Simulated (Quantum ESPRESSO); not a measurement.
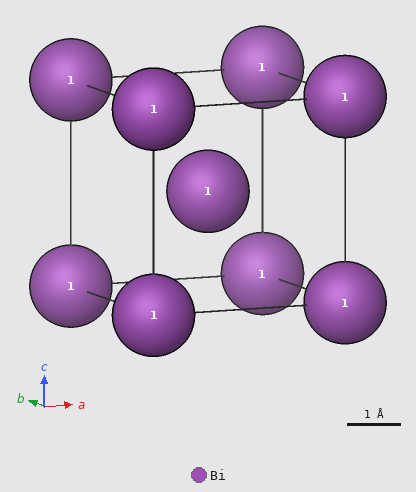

Fig. 1: The structure as given in the input (spheres-only view of the cell 2 times as large as that of the calculation, set on its symmetry axes, seen slightly off an axis; atoms are numbered from 1 in the order of the input). An atom can appear more than once, as a periodic image.

**Relaxation of cell and atoms, with input and output: Bi (part 1 of 3)**

The run: relaxation of cell and atoms of Bi (Im-3m, 1 atom in the cell). Method and program: Kohn-Sham DFT of a periodic cell, PBE, JTH 2.0 PBE, no spin polarisation (Quantum ESPRESSO 7.5).

The structure derives from a Materials Project entry.

### Input file
```
&CONTROL
  calculation = 'vc-relax'
  prefix = 'pwscf'
  outdir = './tmp'
  pseudo_dir = './pseudo'
  tprnfor = .true.
  tstress = .true.
  disk_io = 'low'
  nstep = 40
  forc_conv_thr = 0.0004
  etot_conv_thr = 1d-05
/
&SYSTEM
  ibrav = 0
  nat = 1
  ntyp = 1
  ecutwfc = 45
  ecutrho = 270
  nbnd = 13
  occupations = 'smearing'
  smearing = 'fd'
  degauss = 0.00367493
/
&ELECTRONS
  conv_thr = 2d-10
  electron_maxstep = 120
  mixing_beta = 0.5
/
&IONS
  ion_dynamics = 'bfgs'
/
&CELL
  cell_dynamics = 'bfgs'
  press = 0
  press_conv_thr = 0.3
/
ATOMIC_SPECIES
Bi   208.9804 Bi.GGA_PBE-JTH.UPF
CELL_PARAMETERS bohr
  -3.7443610401    3.7443610401    3.7443610401
   3.7443610401   -3.7443610401    3.7443610401
   3.7443610401    3.7443610401   -3.7443610401
ATOMIC_POSITIONS bohr
Bi     0.0000000000    0.0000000000    0.0000000000
K_POINTS automatic
9 9 9 0 0 0
```

Run as:
```bash
OMP_NUM_THREADS=1 pw.x -in pw.in > pw.out
```

### What the program printed
```
This program is part of the open-source Quantum ESPRESSO suite
     for quantum simulation of materials; please cite
         "P. Giannozzi et al., J. Phys.:Condens. Matter 21 395502 (2009);
         "P. Giannozzi et al., J. Phys.:Condens. Matter 29 465901 (2017);
         "P. Giannozzi et al., J. Chem. Phys. 152 154105 (2020);
          URL
     in publications or presentations arising from this work. More details at

     file Bi.GGA_PBE-JTH.UPF: wavefunction(s)  6S 0S 6P 0P 5D 0D renormalized
     Message from routine setup:
     using ibrav=0 with symmetry is DISCOURAGED, use correct ibrav instead

     G-vector sticks info
     --------------------
     sticks:   dense  smooth     PW     G-vecs:    dense   smooth      PW
     Sum         841     561    173                15683     8583    1505

     Using Slab Decomposition

     bravais-lattice index     =            0
     lattice parameter (alat)  =       6.4854  a.u.
     unit-cell volume          =     209.9874 (a.u.)^3
     number of atoms/cell      =            1
     number of atomic types    =            1
     number of electrons       =        15.00
     number of Kohn-Sham states=           13
     kinetic-energy cutoff     =      45.0000  Ry
     charge density cutoff     =     270.0000  Ry
     scf convergence threshold =      2.0E-10
     mixing beta               =       0.5000
     number of iterations used =            8  plain     mixing
     energy convergence thresh.=      1.0E-05
     force convergence thresh. =      4.0E-04
     press convergence thresh. =      3.0E-01
     Exchange-correlation= SLA PW PBX PBC
                           (   1   4   3   4   0   0   0)
     nstep                     =           40

     celldm(1)=   6.485424  celldm(2)=   0.000000  celldm(3)=   0.000000
     celldm(4)=   0.000000  celldm(5)=   0.000000  celldm(6)=   0.000000

     crystal axes: (cart. coord. in units of alat)
               a(1) = (  -0.577350   0.577350   0.577350 )
               a(2) = (   0.577350  -0.577350   0.577350 )
               a(3) = (   0.577350   0.577350  -0.577350 )

     reciprocal axes: (cart. coord. in units 2 pi/alat)
               b(1) = ( -0.000000  0.866025  0.866025 )
               b(2) = (  0.866025 -0.000000  0.866025 )
               b(3) = (  0.866025  0.866025  0.000000 )

     PseudoPot. # 1 for Bi read from file:
     Bi.GGA_PBE-JTH.UPF
     Pseudo is Projector augmented-wave + core cor, Zval = 15.0
     Generated using ATOMPAW code
     Shape of augmentation charge: BESSEL
     Using radial grid of 1131 points,  6 beta functions with:
                l(1) =   0
                l(2) =   0
                l(3) =   1
                l(4) =   1
                l(5) =   2
                l(6) =   2
     Q(r) pseudized with 0 coefficients

     atomic species   valence    mass     pseudopotential
     Bi               15.00   208.98040     Bi( 1.00)

     48 Sym. Ops., with inversion, found

   Cartesian axes

     site n.     atom                  positions (alat units)
         1        Bi     tau(   1) = (   0.0000000   0.0000000   0.0000000  )

     number of k points=    35  Fermi-Dirac smearing, width (Ry)=  0.0037
                       cart. coord. in units 2pi/alat
        k(    1) = (   0.0000000   0.0000000   0.0000000), wk =   0.0027435
        k(    2) = (   0.0962250   0.0962250   0.0000000), wk =   0.0329218
        k(    3) = (   0.1924501   0.1924501   0.0000000), wk =   0.0329218
        k(    4) = (   0.2886751   0.2886751   0.0000000), wk =   0.0329218
        k(    5) = (   0.3849002   0.3849002   0.0000000), wk =   0.0329218
        k(    6) = (   0.1924501   0.0962250   0.0962250), wk =   0.0658436
        k(    7) = (   0.2886751   0.1924501   0.0962250), wk =   0.1316872
        k(    8) = (   0.3849002   0.2886751   0.0962250), wk =   0.1316872
        k(    9) = (   0.4811252   0.3849002   0.0962250), wk =   0.0658436
        k(   10) = (   0.3849002   0.1924501   0.1924501), wk =   0.0658436
        k(   11) = (   0.4811252   0.2886751   0.1924501), wk =   0.1316872
        k(   12) = (   0.5773503   0.2886751   0.2886751), wk =   0.0219479
        k(   13) = (   0.1924501   0.1924501   0.1924501), wk =   0.0219479
        k(   14) = (   0.2886751   0.2886751   0.1924501), wk =   0.0658436
        k(   15) = (   0.3849002   0.3849002   0.1924501), wk =   0.0658436
        k(   16) = (  -0.0000000  -0.0000000   0.1924501), wk =   0.0164609
        k(   17) = (   0.3849002   0.2886751   0.2886751), wk =   0.0658436
        k(   18) = (   0.4811252   0.3849002   0.2886751), wk =   0.0658436
        k(   19) = (   0.0000000  -0.0962250   0.2886751), wk =   0.0658436
        k(   20) = (  -0.0000000  -0.1924501   0.3849002), wk =   0.0658436
        k(   21) = (   0.0962250  -0.0962250   0.3849002), wk =   0.0658436
        k(   22) = (   0.0000000  -0.2886751   0.4811252), wk =   0.0658436
        k(   23) = (   0.0962250  -0.1924501   0.4811252), wk =   0.1316872
        k(   24) = (  -0.7698004  -0.2886751  -0.2886751), wk =   0.0658436
        k(   25) = (  -0.6735753  -0.1924501  -0.2886751), wk =   0.0658436
        k(   26) = (   0.3849002   0.3849002   0.3849002), wk =   0.0219479
        k(   27) = (   0.0000000   0.0000000   0.3849002), wk =   0.0164609
        k(   28) = (  -0.0000000  -0.0962250   0.4811252), wk =   0.0658436
        k(   29) = (   0.0000000  -0.1924501   0.5773503), wk =   0.0658436
        k(   30) = (   0.0962250  -0.0962250   0.5773503), wk =   0.0658436
        k(   31) = (  -0.7698004  -0.1924501  -0.1924501), wk =   0.0658436
        k(   32) = (  -0.0000000  -0.0000000   0.5773503), wk =   0.0164609
        k(   33) = (   0.0000000  -0.0962250   0.6735753), wk =   0.0658436
        k(   34) = (  -0.7698004  -0.0962250  -0.0962250), wk =   0.0219479
        k(   35) = (   0.0000000   0.0000000   0.7698004), wk =   0.0164609

     Dense  grid:    15683 G-vectors     FFT dimensions: (  36,  36,  36)

     Smooth grid:     8583 G-vectors     FFT dimensions: (  27,  27,  27)

     Initial potential from superposition of free atoms

     starting charge      14.9992, renormalised to      15.0000
     Starting wfcs are   18 randomized atomic wfcs

     Self-consistent Calculation

     iteration #  1     ecut=    45.00 Ry     beta= 0.50
     Davidson diagonalization with overlap
     ethr =  1.00E-02,  avg # of iterations =  6.9

     Threshold (ethr) on eigenvalues was too large:
     Diagonalizing with lowered threshold

     Davidson diagonalization with overlap
     c_bands:  2 eigenvalues not converged
     c_bands:  2 eigenvalues not converged
     c_bands:  1 eigenvalues not converged
     c_bands:  2 eigenvalues not converged
     ethr =  1.25E-05,  avg # of iterations = 12.7

     total energy              =    -906.36484729 Ry
     estimated scf accuracy    <       0.00232347 Ry

     iteration #  2     ecut=    45.00 Ry     beta= 0.50
     Davidson diagonalization with overlap
     ethr =  1.55E-05,  avg # of iterations =  2.5

     total energy              =    -906.36543806 Ry
     estimated scf accuracy    <       0.00020492 Ry

     iteration #  3     ecut=    45.00 Ry     beta= 0.50
     Davidson diagonalization with overlap
     ethr =  1.37E-06,  avg # of iterations =  4.3

     total energy              =    -906.36549168 Ry
     estimated scf accuracy    <       0.00004444 Ry

     iteration #  4     ecut=    45.00 Ry     beta= 0.50
     Davidson diagonalization with overlap
     ethr =  2.96E-07,  avg # of iterations =  2.0

     total energy              =    -906.36549522 Ry
     estimated scf accuracy    <       0.00000059 Ry

     iteration #  5     ecut=    45.00 Ry     beta= 0.50
     Davidson diagonalization with overlap
     ethr =  3.94E-09,  avg # of iterations =  5.9

     total energy              =    -906.36549637 Ry
     estimated scf accuracy    <       0.00000002 Ry

     iteration #  6     ecut=    45.00 Ry     beta= 0.50
     Davidson diagonalization with overlap
     ethr =  1.63E-10,  avg # of iterations =  4.9

     total energy              =    -906.36549639 Ry
     estimated scf accuracy    <       0.00000003 Ry

     iteration #  7     ecut=    45.00 Ry     beta= 0.50
     Davidson diagonalization with overlap
     ethr =  1.63E-10,  avg # of iterations =  2.0

     End of self-consistent calculation

          k = 0.0000 0.0000 0.0000 (  1055 PWs)   bands (ev):

   -11.5074 -11.5074 -11.5074 -11.3787 -11.3787  -2.0005  16.6359  16.6359
    16.6359  20.6218  22.0706  23.2000  23.2007

          k = 0.0962 0.0962 0.0000 (  1051 PWs)   bands (ev):

   -11.5121 -11.4996 -11.4833 -11.3840 -11.3796  -1.7759  14.6249  15.9962
    16.4346  20.3475  21.1174  21.7993  22.2049

          k = 0.1925 0.1925 0.0000 (  1061 PWs)   bands (ev):

   -11.5238 -11.4838 -11.4214 -11.3941 -11.3819  -1.1186  11.5082  14.7836
    15.9172  18.8906  20.1262  21.9522  23.4345

          k = 0.2887 0.2887 0.0000 (  1061 PWs)   bands (ev):

   -11.5370 -11.4781 -11.3945 -11.3844 -11.3500  -0.1164   8.6820  13.7422
    15.3596  17.9805  19.4657  22.7782  24.2782

          k = 0.3849 0.3849 0.0000 (  1078 PWs)   bands (ev):

   -11.5457 -11.4827 -11.3872 -11.3860 -11.3027   0.8685   6.7497  13.1678
    15.0217  17.5473  19.1389  23.7843  25.1065

          k = 0.1925 0.0962 0.0962 (  1056 PWs)   bands (ev):

   -11.5124 -11.4956 -11.4397 -11.3922 -11.3813  -1.3344  12.5372  14.8151
    15.7469  20.0971  20.3270  22.0802  22.9509

          k = 0.2887 0.1925 0.0962 (  1070 PWs)   bands (ev):

   -11.5219 -11.4797 -11.3993 -11.3866 -11.3767  -0.4972   9.9646  13.2703
    15.0553  19.1894  20.6265  21.8665  24.8339

          k = 0.3849 0.2887 0.0962 (  1069 PWs)   bands (ev):

   -11.5320 -11.4741 -11.3935 -11.3879 -11.3265   0.5487   7.6856  12.3121
    14.5437  18.5895  20.6417  22.4456  25.2738

          k = 0.4811 0.3849 0.0962 (  1071 PWs)   bands (ev):

   -11.5360 -11.4754 -11.3903 -11.3865 -11.3061   1.1448   6.6545  11.9915
    14.3579  18.3895  20.5394  23.3664  24.5381

          k = 0.3849 0.1925 0.1925 (  1073 PWs)   bands (ev):

   -11.5181 -11.4643 -11.3989 -11.3932 -11.3436   0.4135   8.5514  11.1787
    14.3866  19.6018  20.7828  23.9315  24.7947

          k = 0.4811 0.2887 0.1925 (  1068 PWs)   bands (ev):

   -11.5188 -11.4504 -11.4008 -11.3862 -11.3320   1.2402   7.4456  10.0286
    14.0287  19.5314  21.7741  23.7824  24.0690

          k = 0.5774 0.2887 0.2887 (  1075 PWs)   bands (ev):

   -11.5136 -11.4206 -11.4206 -11.3616 -11.3616   1.5462   8.2450   8.2450
    13.8611  20.1792  22.2358  22.2358  27.3981

          k = 0.1925 0.1925 0.1925 (  1067 PWs)   bands (ev):

   -11.5070 -11.5070 -11.3883 -11.3883 -11.3873  -0.7028  10.5780  13.8910
    13.8910  21.2978  21.2979  22.7305  24.5565

          k = 0.2887 0.2887 0.1925 (  1072 PWs)   bands (ev):

   -11.5176 -11.4838 -11.3922 -11.3862 -11.3494   0.2318   8.6779  12.0312
    13.1337  21.1639  22.0029  23.7175  24.3743

          k = 0.3849 0.3849 0.1925 (  1072 PWs)   bands (ev):

   -11.5234 -11.4672 -11.3870 -11.3859 -11.3339   1.0976   7.2390  11.1069
    12.7273  20.8119  22.0688  24.4996  25.5070

          k =-0.0000-0.0000 0.1925 (  1052 PWs)   bands (ev):

   -11.4904 -11.4904 -11.4849 -11.3945 -11.3782  -1.5529  14.0385  15.3304
    15.3304  19.7502  21.5436  21.5436  23.4319

          k = 0.3849 0.2887 0.2887 (  1078 PWs)   bands (ev):

   -11.5056 -11.4638 -11.3888 -11.3888 -11.3522   1.0480   7.9414  10.3180
    12.0369  22.4294  23.5170  25.2468  25.4190

          k = 0.4811 0.3849 0.2887 (  1080 PWs)   bands (ev):

   -11.5033 -11.4395 -11.3925 -11.3843 -11.3678   1.4463   7.7611   9.4263
    11.7633  22.5873  24.4149  25.3298  25.3937

          k = 0.0000-0.0962 0.2887 (  1061 PWs)   bands (ev):

   -11.4989 -11.4714 -11.4249 -11.4088 -11.3834  -0.9016  11.5380  14.1181
    14.6809  18.9647  20.9111  21.0955  24.9242

          k =-0.0000-0.1925 0.3849 (  1064 PWs)   bands (ev):

   -11.5113 -11.4667 -11.4076 -11.3909 -11.3528   0.0871   8.8618  13.0982
    14.2078  18.9299  20.4597  20.6305  25.3118

          k = 0.0962-0.0962 0.3849 (  1068 PWs)   bands (ev):

   -11.4904 -11.4557 -11.4167 -11.3977 -11.3750  -0.0869   9.8846  12.2695
    14.3537  18.4945  20.0790  23.1458  24.3429

          k = 0.0000-0.2887 0.4811 (  1069 PWs)   bands (ev):

   -11.5194 -11.4742 -11.4020 -11.3906 -11.3050   1.0496   6.9936  12.5390
    13.9091  18.8644  20.1202  21.4313  23.4427

          k = 0.0962-0.1925 0.4811 (  1067 PWs)   bands (ev):

   -11.4944 -11.4589 -11.4131 -11.3949 -11.3285   0.9142   8.0550  11.0488
    14.2294  18.8030  19.7566  22.8942  23.1991

          k =-0.7698-0.2887-0.2887 (  1075 PWs)   bands (ev):

   -11.4969 -11.4626 -11.4195 -11.3835 -11.3093   1.4696   7.1528  10.6780
    14.1564  18.9205  20.3884  21.4593  22.9346

          k =-0.6736-0.1925-0.2887 (  1077 PWs)   bands (ev):

   -11.4878 -11.4511 -11.4322 -11.3645 -11.3285   1.6143   7.8918   9.1516
    14.5404  19.3212  19.3678  20.8810  26.5027

          k = 0.3849 0.3849 0.3849 (  1085 PWs)   bands (ev):

   -11.4599 -11.4599 -11.3958 -11.3858 -11.3858   1.4984   8.2905   9.8629
     9.8629  25.7005  25.7006  25.9468  27.4042

          k = 0.0000 0.0000 0.3849 (  1052 PWs)   bands (ev):

   -11.4410 -11.4410 -11.4351 -11.4280 -11.3975  -0.2711  11.1555  12.9207
    12.9207  17.4384  22.8813  22.8813  24.1577

          k =-0.0000-0.0962 0.4811 (  1071 PWs)   bands (ev):

   -11.4595 -11.4455 -11.4229 -11.4034 -11.3598   0.6735   9.3228  11.9218
    12.4290  17.1681  22.3262  22.6907  22.8034

          k = 0.0000-0.1925 0.5774 (  1079 PWs)   bands (ev):

   -11.4726 -11.4521 -11.4391 -11.3826 -11.3110   1.5677   7.6896  11.3764
    12.3137  17.9592  20.3326  22.2106  22.3363

          k = 0.0962-0.0962 0.5774 (  1074 PWs)   bands (ev):

   -11.4739 -11.4492 -11.4291 -11.3707 -11.3288   1.5740   8.5381  10.2794
    12.5571  16.9754  20.0496  22.0532  25.6992

          k =-0.7698-0.1925-0.1925 (  1076 PWs)   bands (ev):

   -11.4766 -11.4625 -11.4300 -11.3517 -11.3151   2.0463   8.0786   9.6247
    12.7191  17.5747  18.5428  21.8395  25.6073

          k =-0.0000-0.0000 0.5774 (  1080 PWs)   bands (ev):

   -11.4822 -11.4538 -11.3737 -11.3737 -11.3634   1.5329   9.5665  10.9338
    10.9338  15.9141  19.8251  25.3982  25.4355

          k = 0.0000-0.0962 0.6736 (  1077 PWs)   bands (ev):
```

Cost: the PBE cell relaxation behind this needed 53 s on one thread of Intel Xeon 6975P-C (Granite Rapids). The host was shared with other jobs, which can slow a run.
